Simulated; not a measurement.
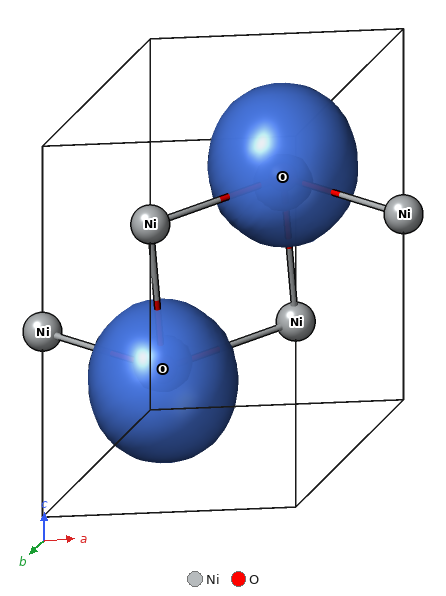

NiO₂. Isosurface of the electron localisation function at 0.65 (blue), seen at an oblique angle. Core shells and regions of very low density are left out. Sticks mark near contacts.

Space group P-3m1; a structure from a database of computed crystals, not necessarily the ambient phase; not relaxed (largest force 0.9 eV/Å); the program warned that a starting moment wasn't kept; spin-polarised, but the moments vanished.

Computed with DFT LDA, plane waves, PAW.

Core electrons are frozen (PAW), and the valence fields are smoothed inside the atomic spheres.

Identify the bonds, lone pairs and shells in this picture.

Answer. The surface consists of two regions wrapped around O (the valence shell of each), counted in one cell of 3 atoms. Any copies at cell faces, edges or corners count once.

Values along the shortest contacts:
Ni–O (1.88 Å): the ELF peaks at about 0.85 in the valence shell of O, 0.6 Å from its nucleus, and is about 0.30 at the midpoint: no shared electron pair shows on this line.

The run behind this (3 atoms in its input) took 4.8 s of wall time on one thread of Arm Neoverse V2. The host was shared with other jobs. The program was a development build.
